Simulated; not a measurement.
## Run report: SbPb, single-point calculation

System: SbPb (2 atoms in the cell).
Method: DFT PBE, scalar-relativistic, plane waves, PAW, no spin polarisation.

The structure derives from a Materials Project entry.

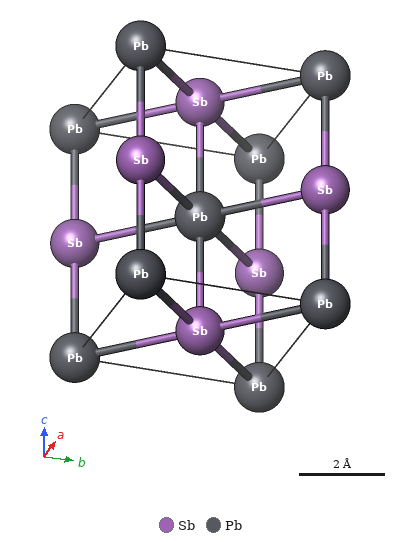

**Figure 1.** The input geometry (ball-and-stick view of the cell 2 times as large as that of the calculation, set on its symmetry axes, seen at an oblique angle). Near neighbours in the crystal (not all of them lie inside the picture): Sb has 6 Pb at 3.03 to 3.28 Å; Pb has 6 Sb at 3.03 to 3.28 Å.

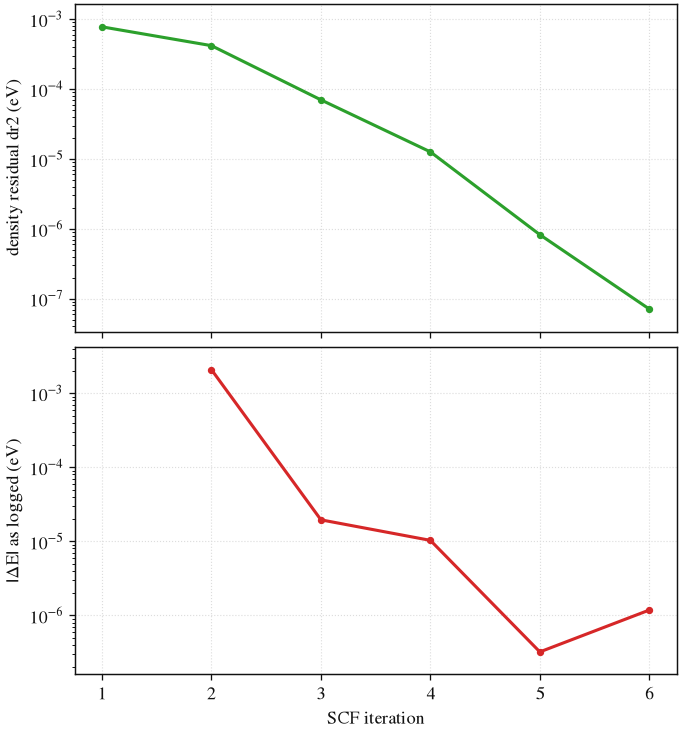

**Figure 2.** Convergence of the self-consistent field: density residual dr2 and size of the energy change against the SCF iteration. The residual falls at every step.

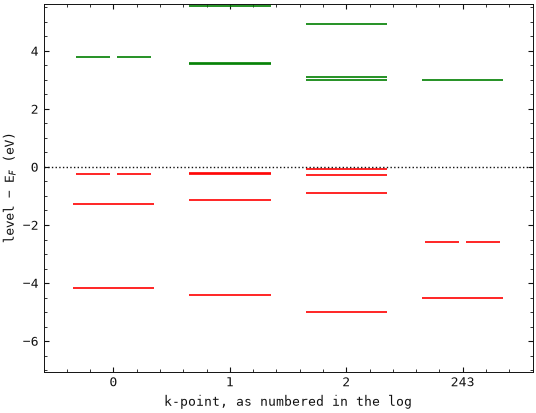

**Figure 3.** Kohn–Sham levels near the Fermi level (dotted) at the few k-points that the log prints; levels within 0.02 eV of each other stand side by side. The system is metallic on the full mesh.

These pictures come from the run below.

### Input file
```yaml
crystal:
  lattice:
    - [0.0, 3.2777634195, 3.0253756362]
    - [3.2777634195, 0.0, 3.0253756362]
    - [3.2777634195, 3.2777634195, 0.0]
  atoms:
    - { symbol: Sb, position: [0.5, 0.5, 0.5] }
    - { symbol: Pb, position: [0.0, 0.0, 0.0] }
basis:
  ecutwfc: 420
kpoints:
  mp_grid: { grid: [14, 14, 14] }
hamiltonian:
  xc: pbe
  pseudopotentials: { kind: paw }
scf:
  occupations: { method: gaussian, width: 0.15 }
output:
  forces: true
  stress: true
  eigenvalues: true
```

Command:
```bash
dft run input.yaml --threads 1 --pin off --max-ram 2048MiB --backend cpu --events-out ev --progress --plain --runs-dir out
```

### The program's output
```
Engine: dft, aarch64-unknown-linux-gnu
Pseudopotentials: kind: paw
Pseudopotential: Sb, paw, valence charge 15, recommended cutoff 420 eV (normal), Sb.paw
Pseudopotential: Pb, paw, valence charge 14, recommended cutoff 420 eV (normal), Pb.paw
Functional definition: PBE
  parameter kappa = 0.804
  parameter beta = 0.06672455060314922
  exchange = pbe_x(kappa = kappa, mu = beta*pi^2/3)
  correlation = pbe_c(beta = beta)
Crystal: 2 atoms, lattice volume = 65.008 Å³
Basis set: ecut = 420 eV, 1275 PW (Γ), exchange–correlation on 60×60×64 points (8 copies of the dense FFT grid, shifted against one another)
Bands: 19, of which v1, the nominal top of the filled ones, is band 15 counted from 1 (14 counted from 0)
Symmetry: 16 space group operations
Space group: I4/mmm (ITA 139), of the structure as read, at distance tolerance 4.0e-5 Å
k-points: 244 of 2744
Non-local potential: Sb, projectors of the file, l = 0: 2, l = 1: 2, l = 2: 2, l = 3: 2
Non-local potential: Pb, projectors of the file, l = 0: 2, l = 1: 2, l = 2: 2, l = 3: 2
PAW form: soft (Blöchl's): semilocal exchange-correlation on the pseudo side does not see the compensation charge
PAW one-centre angular grid: Sb, 590 points (default); XC on 64 Gauss nodes
PAW one-centre angular grid: Pb, 590 points (default); XC on 64 Gauss nodes
Initial density: superposition of atomic densities (neutral atoms: chi_scale 0, normalization atom), corrected by the library's trained network
Initial wavefunctions: pseudopotential atomic-orbital guess
Functional: x = pbe(κ = 0.804, μ = 0.2195149727645171), c = pbe(β = 0.06672455060314922)
SCF iter   1: F=—  HF=-18390.670451 eV  |F-HF|=—  |Δ(HF+E_count)|=         —  Δρ=9.77e-4  dr2=7.75e-4  ethr=1.77e-3  ⟨swp⟩=6.0  Hψ=23082  notcnv=0
preconditioner: auto → Kerker (q_TF=auto, 2.385 Å⁻¹)  [metal: Δε(μ)=0.003 eV  Ē_g=15.052 eV  σ=0.150 eV  W_gap=0.01  n_scr=14 (ndim 8)  ℏωp=20.1 eV  f_vac=0.003  D(μ)=1.49/eV (n_scr^D=12)]
SCF iter   2: F=—  HF=-18390.668374 eV  |F-HF|=—  |Δ(HF+E_count)|=   2.08e-3  Δρ=6.66e-4  dr2=4.17e-4  ethr=2.67e-6  ⟨swp⟩=2.1  Hψ=10140  notcnv=0
SCF iter   3: F=—  HF=-18390.668354 eV  |F-HF|=—  |Δ(HF+E_count)|=   1.95e-5  Δρ=3.08e-4  dr2=6.99e-5  ethr=1.44e-6  ⟨swp⟩=2.2  Hψ=6949  notcnv=0
SCF iter   4: F=—  HF=-18390.668344 eV  |F-HF|=—  |Δ(HF+E_count)|=   1.03e-5  Δρ=1.48e-4  dr2=1.26e-5  ethr=2.41e-7  ⟨swp⟩=2.1  Hψ=6961  notcnv=0
SCF iter   5: F=—  HF=-18390.668344 eV  |F-HF|=—  |Δ(HF+E_count)|=   3.21e-7  Δρ=3.29e-5  dr2=8.23e-7  ethr=4.34e-8  ⟨swp⟩=2.0  Hψ=8021  notcnv=0
SCF iter   6: F=-18390.668345 eV  HF=-18390.668345 eV  |F-HF|=9.70e-8  |Δ(HF+E_count)|=   1.18e-6  Δρ=9.96e-6  dr2=7.10e-8  ethr=3.45e-10  ⟨swp⟩=3.9  Hψ=19698  notcnv=0
SCF 1 converged in 6 iterations: F = -18390.668345 eV  dr2 = 7.10e-8
  greatest PAW one-centre occupation: 0.996 electrons in one spin orbital (limit 2), on the Sb atom at site 0 (counted from 0), in its partial waves of l = 2
SCF converged after 6 iterations
Free energy (F): -18390.668345 eV
Harris-Foulkes:  -18390.668345 eV  (|F-HF|=9.70e-8)
Internal energy: -18390.651538 eV  (E = F + TS)
E sigma→0 (E₀):  -18390.659942 eV
Entropy (-TS):   -0.016807 eV (-8.404 meV/atom)
Fermi energy:    9.032218 eV
--- Per-component energies (eV) ---
  E_band       = -234.310245
  E_kinetic    = 495.466944
  E_local      = -2756.910217  (includes V_loc(G=0)·N_el)
  E_nonlocal   = 712.091538
  E_hartree    = 1186.842970
  E_xc         = -358.340134
  E_vxc        = -227.666109  (∫ρ·V_xc dr)
  E_paw        = -14982.030166  (= ΣΔE_a)
  E_vpaw       = -830.987866  (= ΣTr[D̂ρ^β])
  E_aug_tail   = 0.000048  (compensation charges beyond the density's cutoff)
  E_ewald      = -2687.772522
  E_smearing   = -0.016807  (= −TS)
  E_closure    = -0.000000  (closes the sum)
  Σ components = -18390.668345   (vs F -18390.668345, Δ=0.00e0)
--- Forces (eV/Å), atoms counted from 1 ---
  atom   1  Sb     0.00000000     0.00000000     0.00000000
  atom   2  Pb    -0.00000000     0.00000000     0.00000000
  max |Σ_I F_I| component: 4.97e-29 eV/Å
--- Stress (GPa, compression-positive) ---
       -1.916668       0.000000       0.000000
        0.000000      -1.916668       0.000000
        0.000000       0.000000       5.678973
  P = ⅓ Tr σ = 0.6152 GPa (6.152 kbar)
--- Band table (eV; the first three rows and the last of 244) ---
  k-point 0: bands = ["-19.6156", "-19.5888", "-19.5888", "-19.5567", "-19.5497", "-7.7424", "-7.7108", "-7.7108", "-7.7086", "-7.6900", "-2.4037", "4.8747", "7.7657", "8.7804", "8.7804", "12.8226", "12.8226", "14.7931", "14.7931"]
  k-point 1: bands = ["-19.6155", "-19.5887", "-19.5887", "-19.5566", "-19.5497", "-7.7437", "-7.7106", "-7.7103", "-7.7084", "-7.6897", "-2.3508", "4.6343", "7.8874", "8.7759", "8.8303", "12.5767", "12.6119", "14.5946", "14.8422"]
  k-point 2: bands = ["-19.6153", "-19.5884", "-19.5884", "-19.5564", "-19.5496", "-7.7474", "-7.7126", "-7.7090", "-7.7052", "-7.6890", "-2.1926", "4.0400", "8.1406", "8.7685", "8.9687", "12.0328", "12.1229", "13.9698", "14.7139"]
  k-point 243: bands = ["-19.6173", "-19.5848", "-19.5848", "-19.5545", "-19.5510", "-7.8185", "-7.7046", "-7.6908", "-7.6763", "-7.6763", "0.6073", "1.6749", "4.5238", "6.4509", "6.4509", "12.0384", "15.2624", "15.2624", "17.9807"]
```

### Summary

| quantity | value |
| --- | --- |
| outcome | converged |
| space group (tolerance 0.01 Å) | I4/mmm (139) |
| electrons treated | 29 |
| free energy | −18390.6683 eV |
| Fermi energy | 9.032 eV |
| gap on the k-point mesh | none (metallic) |
| pressure | 0.62 GPa |
| largest force (length of the vector) | under 0.001 eV/Å |
| hardware | 1 thread of Arm Neoverse N1, 98 GiB of memory available, shared host |
| wall time | 28 s |
| peak memory | 0.51 GiB |

### Remarks

Spin–orbit coupling is left out, which matters for Pb.
